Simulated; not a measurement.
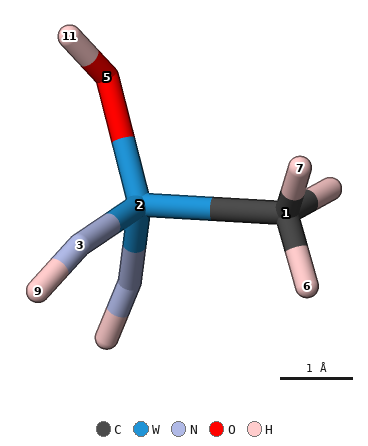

**Figure 1.** The structure as given in the input (stick view, seen at a tilt; atoms are numbered from 1 in the order of the input). Sticks mark near contacts.

**CH6N2OW: molecular dynamics (part 1 of 2)**

- system: CH6N2OW
- method: RKS PBE/def2-SVP

The geometry comes from this level: PBE0-D4/def2-TZVP. Figures and captions count atoms from 1; the log counts them from 0 in places.

## Log
```
Functional definition: PBE
  name "PBE"
  cite "Perdew, Burke & Ernzerhof, Phys. Rev. Lett. 77, 3865 (1996) doi:10.1103/PhysRevLett.77.3865"
  parent pbe
  parameter kappa = 0.804
  parameter beta = 0.06672455060314922
  exchange = pbe_x(kappa = kappa, mu = beta*pi^2/3)
  correlation = pbe_c(beta = beta)
1300 factors; their error is unknown
mean field evaluation 1: about -7949.9559 eV, gradient 1.2e2 eV
mean field evaluation 2: about -7767.6398 eV, gradient 2.7e2 eV
mean field evaluation 4: about -7978.1504 eV, gradient 2.7e1 eV
mean field evaluation 8: about -7979.5815 eV, gradient 1.4e0 eV
mean field evaluation 16: about -7979.5268 eV, gradient 1.8e-3 eV
mean field -7979.52683838 eV, -293.2422025929 hartree, gradient 1.8e-5 eV, S^2 0.000000; 0 other end points of the search recorded, 0 dependent functions left out
the calculation of the forces begins
reference -7979.52690955 eV, -293.2422052085 hartree; 24, 24 occupied and 94, 94 virtual orbitals, 1300 factors
md step     0: t =     0.00 fs  T =   272.7 K  F+E_penalty+E_count = -7979.52683838 eV  E_kin = 0.387780 eV  (33 SCF iters)
these checks for a lower state are left out or cut short: starts, cluster_reference, orbital_swaps, neighbouring_geometries, increment
1300 factors; their error is unknown
mean field -7979.51225752 eV, -293.2416667563 hartree, gradient 7.6e-6 eV, S^2 0.000000; 0 other end points of the search recorded, 0 dependent functions left out
the calculation of the forces begins
reference -7979.51232871 eV, -293.2416693723 hartree; 24, 24 occupied and 94, 94 virtual orbitals, 1300 factors
md step     1: t =     0.50 fs  T =   242.1 K  F+E_penalty+E_count = -7979.51225752 eV  E_kin = 0.344290 eV  (36 SCF iters)
[... from here on the SCF iterations and repeated set-up lines of each step are left out, up to the last step ...]
md step     2: t =     1.00 fs  T =   214.7 K  F+E_penalty+E_count = -7979.49408524 eV  E_kin = 0.305329 eV  (34 SCF iters)
md step     3: t =     1.50 fs  T =   194.6 K  F+E_penalty+E_count = -7979.47615216 eV  E_kin = 0.276649 eV  (36 SCF iters)
md step     4: t =     2.00 fs  T =   194.1 K  F+E_penalty+E_count = -7979.46428612 eV  E_kin = 0.276029 eV  (35 SCF iters)
md step     5: t =     2.50 fs  T =   195.2 K  F+E_penalty+E_count = -7979.46083126 eV  E_kin = 0.277599 eV  (36 SCF iters)
md step     6: t =     3.00 fs  T =   198.9 K  F+E_penalty+E_count = -7979.46382239 eV  E_kin = 0.282793 eV  (35 SCF iters)
md step     7: t =     3.50 fs  T =   203.5 K  F+E_penalty+E_count = -7979.46834835 eV  E_kin = 0.289305 eV  (36 SCF iters)
md step     8: t =     4.00 fs  T =   218.8 K  F+E_penalty+E_count = -7979.47293433 eV  E_kin = 0.311056 eV  (35 SCF iters)
md step     9: t =     4.50 fs  T =   214.4 K  F+E_penalty+E_count = -7979.47630999 eV  E_kin = 0.304864 eV  (37 SCF iters)
md step    10: t =     5.00 fs  T =   212.7 K  F+E_penalty+E_count = -7979.47486691 eV  E_kin = 0.302476 eV  (37 SCF iters)
md step    11: t =     5.50 fs  T =   190.1 K  F+E_penalty+E_count = -7979.46695785 eV  E_kin = 0.270299 eV  (36 SCF iters)
md step    12: t =     6.00 fs  T =   198.4 K  F+E_penalty+E_count = -7979.45321739 eV  E_kin = 0.282026 eV  (36 SCF iters)
md step    13: t =     6.50 fs  T =   190.7 K  F+E_penalty+E_count = -7979.43444729 eV  E_kin = 0.271168 eV  (37 SCF iters)
md step    14: t =     7.00 fs  T =   165.2 K  F+E_penalty+E_count = -7979.41434586 eV  E_kin = 0.234858 eV  (36 SCF iters)
md step    15: t =     7.50 fs  T =   145.4 K  F+E_penalty+E_count = -7979.40002951 eV  E_kin = 0.206796 eV  (37 SCF iters)
md step    16: t =     8.00 fs  T =   144.5 K  F+E_penalty+E_count = -7979.39802001 eV  E_kin = 0.205498 eV  (37 SCF iters)
md step    17: t =     8.50 fs  T =   145.0 K  F+E_penalty+E_count = -7979.40925123 eV  E_kin = 0.206155 eV  (37 SCF iters)
md step    18: t =     9.00 fs  T =   147.2 K  F+E_penalty+E_count = -7979.42773609 eV  E_kin = 0.209322 eV  (33 SCF iters)
md step    19: t =     9.50 fs  T =   163.5 K  F+E_penalty+E_count = -7979.44588444 eV  E_kin = 0.232426 eV  (36 SCF iters)
md step    20: t =    10.00 fs  T =   163.0 K  F+E_penalty+E_count = -7979.45729632 eV  E_kin = 0.231810 eV  (37 SCF iters)
md step    21: t =    10.50 fs  T =   165.1 K  F+E_penalty+E_count = -7979.45855467 eV  E_kin = 0.234777 eV  (36 SCF iters)
md step    22: t =    11.00 fs  T =   147.6 K  F+E_penalty+E_count = -7979.45191666 eV  E_kin = 0.209878 eV  (35 SCF iters)
md step    23: t =    11.50 fs  T =   140.2 K  F+E_penalty+E_count = -7979.44114266 eV  E_kin = 0.199291 eV  (36 SCF iters)
md step    24: t =    12.00 fs  T =   132.3 K  F+E_penalty+E_count = -7979.42841899 eV  E_kin = 0.188080 eV  (35 SCF iters)
md step    25: t =    12.50 fs  T =   118.8 K  F+E_penalty+E_count = -7979.41758696 eV  E_kin = 0.168849 eV  (36 SCF iters)
md step    26: t =    13.00 fs  T =   106.3 K  F+E_penalty+E_count = -7979.41119745 eV  E_kin = 0.151141 eV  (35 SCF iters)
md step    27: t =    13.50 fs  T =   113.4 K  F+E_penalty+E_count = -7979.41007135 eV  E_kin = 0.161242 eV  (37 SCF iters)
md step    28: t =    14.00 fs  T =   120.6 K  F+E_penalty+E_count = -7979.41256169 eV  E_kin = 0.171433 eV  (37 SCF iters)
md step    29: t =    14.50 fs  T =   119.8 K  F+E_penalty+E_count = -7979.41747872 eV  E_kin = 0.170347 eV  (35 SCF iters)
md step    30: t =    15.00 fs  T =   124.8 K  F+E_penalty+E_count = -7979.42201393 eV  E_kin = 0.177402 eV  (37 SCF iters)
md step    31: t =    15.50 fs  T =   129.1 K  F+E_penalty+E_count = -7979.42195910 eV  E_kin = 0.183612 eV  (36 SCF iters)
md step    32: t =    16.00 fs  T =   128.8 K  F+E_penalty+E_count = -7979.41637010 eV  E_kin = 0.183095 eV  (36 SCF iters)
md step    33: t =    16.50 fs  T =   129.3 K  F+E_penalty+E_count = -7979.40630690 eV  E_kin = 0.183887 eV  (37 SCF iters)
md step    34: t =    17.00 fs  T =   133.8 K  F+E_penalty+E_count = -7979.39407103 eV  E_kin = 0.190299 eV  (37 SCF iters)
md step    35: t =    17.50 fs  T =   120.3 K  F+E_penalty+E_count = -7979.38250763 eV  E_kin = 0.171119 eV  (37 SCF iters)
md step    36: t =    18.00 fs  T =   128.9 K  F+E_penalty+E_count = -7979.37527147 eV  E_kin = 0.183243 eV  (36 SCF iters)
md step    37: t =    18.50 fs  T =   136.3 K  F+E_penalty+E_count = -7979.37334554 eV  E_kin = 0.193861 eV  (36 SCF iters)
md step    38: t =    19.00 fs  T =   142.7 K  F+E_penalty+E_count = -7979.37767188 eV  E_kin = 0.202931 eV  (35 SCF iters)
md step    39: t =    19.50 fs  T =   148.6 K  F+E_penalty+E_count = -7979.38865416 eV  E_kin = 0.211335 eV  (37 SCF iters)
md step    40: t =    20.00 fs  T =   178.1 K  F+E_penalty+E_count = -7979.40222081 eV  E_kin = 0.253166 eV  (37 SCF iters)
md step    41: t =    20.50 fs  T =   177.2 K  F+E_penalty+E_count = -7979.41140441 eV  E_kin = 0.251992 eV  (36 SCF iters)
md step    42: t =    21.00 fs  T =   171.7 K  F+E_penalty+E_count = -7979.41258903 eV  E_kin = 0.244121 eV  (37 SCF iters)
md step    43: t =    21.50 fs  T =   169.5 K  F+E_penalty+E_count = -7979.40563058 eV  E_kin = 0.241067 eV  (37 SCF iters)
md step    44: t =    22.00 fs  T =   163.5 K  F+E_penalty+E_count = -7979.39644220 eV  E_kin = 0.232528 eV  (37 SCF iters)
md step    45: t =    22.50 fs  T =   156.9 K  F+E_penalty+E_count = -7979.39073156 eV  E_kin = 0.223041 eV  (37 SCF iters)
md step    46: t =    23.00 fs  T =   162.3 K  F+E_penalty+E_count = -7979.39109771 eV  E_kin = 0.230815 eV  (37 SCF iters)
md step    47: t =    23.50 fs  T =   158.2 K  F+E_penalty+E_count = -7979.39813283 eV  E_kin = 0.224995 eV  (37 SCF iters)
md step    48: t =    24.00 fs  T =   169.9 K  F+E_penalty+E_count = -7979.40910574 eV  E_kin = 0.241612 eV  (37 SCF iters)
md step    49: t =    24.50 fs  T =   172.4 K  F+E_penalty+E_count = -7979.41830291 eV  E_kin = 0.245187 eV  (36 SCF iters)
these checks for a lower state are left out or cut short: starts, cluster_reference, orbital_swaps, neighbouring_geometries, increment
1300 factors; their error is unknown
mean field evaluation 416: about -7979.4773 eV, gradient 3.4e0 eV
mean field -7979.42323286 eV, -293.2383951603 hartree, gradient 9.7e-6 eV, S^2 0.000000; 0 other end points of the search recorded, 0 dependent functions left out
the calculation of the forces begins
reference -7979.42330389 eV, -293.2383977707 hartree; 24, 24 occupied and 94, 94 virtual orbitals, 1300 factors
1300 factors; their error is unknown
mean field evaluation 448: about -7979.4232 eV, gradient 5.4e-5 eV
mean field -7979.42323286 eV, -293.2383951603 hartree, gradient 1.6e-5 eV, S^2 0.000000; 1 other end points of the search recorded, 0 dependent functions left out
the calculation of the forces begins
reference -7979.42330389 eV, -293.2383977707 hartree; 24, 24 occupied and 94, 94 virtual orbitals, 1300 factors
md step    50: t =    25.00 fs  T =   177.1 K  F+E_penalty+E_count = -7979.42323286 eV  E_kin = 0.251751 eV  (36 SCF iters)
```

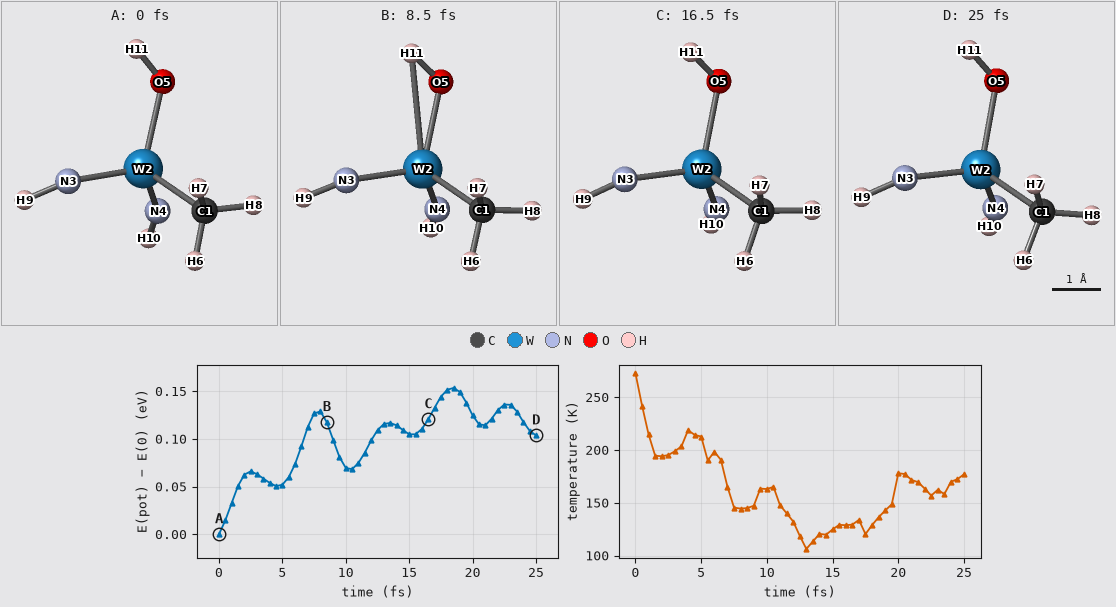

**Figure 2.** Frames of the molecular dynamics (ball-and-stick, seen at a tilt) above the curves, on which the letters mark them. The trajectory kept here has 51 frames over 25 fs. The temperature starts at 273 K, ranges from 106 to 273 K and averages 145 K over the second half. The potential energy ends 0.104 eV above its first value. After an unweighted best fit of the last frame on the first, the root-mean-square displacement is 0.16 Å, and H10 has moved furthest (0.30 Å).

```
Total energy: -7979.42330389 eV, -293.2383977707 hartree
Atom 0 at    -1.543747     0.195890     0.658565 Å, force     1.117908     1.252112    -0.029808 eV/Å
Atom 1 at     0.377672    -0.059979    -0.313830 Å, force    -0.118136     0.421115    -1.516093 eV/Å
Atom 2 at     1.454163    -0.494548     1.015251 Å, force    -0.281498     0.205172     0.175763 eV/Å
Atom 3 at     0.746654     1.451089    -1.216257 Å, force    -0.178966    -0.718938     0.631448 eV/Å
Atom 4 at     0.380369    -1.510719    -1.588289 Å, force     0.004648    -0.338945     0.444478 eV/Å
Atom 5 at    -1.400895     0.918034     1.510528 Å, force    -0.155658    -0.204535    -0.399644 eV/Å
Atom 6 at    -1.759143    -0.763491     1.113147 Å, force    -0.515280    -0.825091     0.237587 eV/Å
Atom 7 at    -2.326546     0.588926    -0.020414 Å, force    -0.058295    -0.214559     0.058795 eV/Å
Atom 8 at     2.205221    -0.311933     1.669863 Å, force     0.507481     0.038377     0.257560 eV/Å
Atom 9 at     1.260386     2.221321    -1.668705 Å, force    -0.121435    -0.196103     0.304511 eV/Å
Atom 10 at     0.744377    -2.387986    -1.312959 Å, force    -0.200769     0.581395    -0.164596 eV/Å
Dipole moment:     0.203198    -0.137627     0.183318 e Å
```

## Trajectory as extended XYZ (Å, eV, eV/Å), 19 of the 51 frames kept, from step=0 to step=50
```
11
Properties=species:S:1:pos:R:3:forces:R:3 step=0 time_fs=0.0 energy=-7979.52684 temperature=272.7
C    -1.4897    0.1402    0.6501    0.3568  -0.0100  -0.1731
W     0.3891   -0.0781   -0.3125   -0.7255  -0.4570  -0.0870
N     1.5036   -0.3720    1.0056    0.1329  -0.2594   0.3939
N     0.6327    1.4613   -1.1071   -0.1303   0.3481  -0.2459
O     0.3265   -1.5171   -1.5546   -0.3471   0.2137  -0.5060
H    -1.4839    0.9738    1.3542   -0.0271   0.4407   0.3831
H    -1.7314   -0.7741    1.2001   -0.1157  -0.4635   0.2804
H    -2.2620    0.3294   -0.1013   -0.3909   0.0982  -0.3797
H     2.2853   -0.1406    1.5986    0.5814   0.1505   0.4361
H     1.0732    2.3362   -1.3401    0.3161   0.6301  -0.1929
H     0.7565   -2.3591   -1.3932    0.3495  -0.6916   0.0911
11
Properties=species:S:1:pos:R:3:forces:R:3 step=3 time_fs=1.5 energy=-7979.47615 temperature=194.6
C    -1.4864    0.1317    0.6467    0.6075   1.0526  -0.5316
W     0.3886   -0.0771   -0.3123   -0.7199  -0.6098   0.0101
N     1.4966   -0.3797    1.0073    1.3953  -0.0180   1.4230
N     0.6383    1.4539   -1.1102    0.0247   0.8526  -0.4595
O     0.3312   -1.5128   -1.5550   -0.3160   0.1135  -0.5407
H    -1.4793    0.9668    1.3509    0.0411   0.4299   0.3953
H    -1.7343   -0.7508    1.1876   -0.4022  -1.4003   0.7711
H    -2.2469    0.3607   -0.0991   -0.5198   0.0296  -0.5026
H     2.3029   -0.1698    1.6381   -0.6320  -0.1406  -0.5381
H     1.0898    2.3166   -1.3889    0.1891   0.3860  -0.1047
H     0.7705   -2.3446   -1.3650    0.3323  -0.6956   0.0775
11
Properties=species:S:1:pos:R:3:forces:R:3 step=6 time_fs=3.0 energy=-7979.46382 temperature=198.9
C    -1.4820    0.1268    0.6437    0.2642   1.4055  -0.2830
W     0.3879   -0.0759   -0.3122   -0.5802  -0.7267   0.1581
N     1.4920   -0.3872    1.0117    1.7835   0.0388   1.7767
N     0.6434    1.4476   -1.1169    0.2823   1.4630  -0.7221
O     0.3355   -1.5084   -1.5567    0.0959  -0.6787  -0.3779
H    -1.4727    0.9741    1.3553    0.0854   0.0758   0.1373
H    -1.7458   -0.7515    1.1962   -0.3814  -1.1879   0.5915
H    -2.2448    0.3927   -0.1014   -0.3277  -0.1323  -0.2980
H     2.3018   -0.1956    1.6721   -1.0838  -0.2032  -0.9691
H     1.1053    2.3047   -1.4394   -0.0646  -0.0877   0.0963
H     0.7890   -2.3455   -1.3380   -0.0737   0.0334  -0.1099
11
Properties=species:S:1:pos:R:3:forces:R:3 step=8 time_fs=4.0 energy=-7979.47293 temperature=218.8
C    -1.4795    0.1257    0.6411   -0.1399   1.3051   0.1464
W     0.3875   -0.0752   -0.3122   -0.3975  -0.7964   0.3395
N     1.4909   -0.3924    1.0167    1.4998   0.0068   1.5327
N     0.6472    1.4439   -1.1223    0.4454   1.7874  -0.8898
O     0.3388   -1.5065   -1.5577    0.3434  -1.1243  -0.2489
H    -1.4700    0.9836    1.3609    0.1076  -0.2450  -0.0954
H    -1.7556   -0.7631    1.2077   -0.2313  -0.6015   0.1990
H    -2.2465    0.4151   -0.1050   -0.1412  -0.2715  -0.0987
H     2.2904   -0.2136    1.6850   -0.9351  -0.1416  -0.8913
H     1.1173    2.2956   -1.4740   -0.2311  -0.3773   0.2474
H     0.8018   -2.3466   -1.3206   -0.3202   0.4582  -0.2409
11
Properties=species:S:1:pos:R:3:forces:R:3 step=11 time_fs=5.5 energy=-7979.46696 temperature=190.1
C    -1.4753    0.1261    0.6382   -0.7346   0.9357   0.8310
W     0.3869   -0.0740   -0.3121   -0.0228  -0.8349   0.6138
N     1.4923   -0.4005    1.0256    0.3164  -0.1221   0.4742
N     0.6530    1.4408   -1.1312    0.4719   1.7543  -0.9257
O     0.3452   -1.5047   -1.5595    0.4186  -1.2256  -0.1503
H    -1.4652    0.9935    1.3738    0.1342  -0.6166  -0.3803
H    -1.7679   -0.7875    1.2295    0.0401   0.3668  -0.4647
H    -2.2489    0.4474   -0.1080    0.0969  -0.4686   0.1657
H     2.2574   -0.2404    1.6916   -0.0413   0.0690  -0.1851
H     1.1326    2.2744   -1.5189   -0.2812  -0.4247   0.3295
H     0.8113   -2.3408   -1.2995   -0.3983   0.5667  -0.3081
```

Timing: a run of the calculation behind this (11 atoms in its input) needed 50 s (wall time) on 4 threads of Intel Xeon Platinum 8488C. Launch command: `dft run in.yaml --threads 4 --pin off --events-out ev --progress --plain --max-ram 10444MiB`. The host was shared with other jobs. The program was a development build.
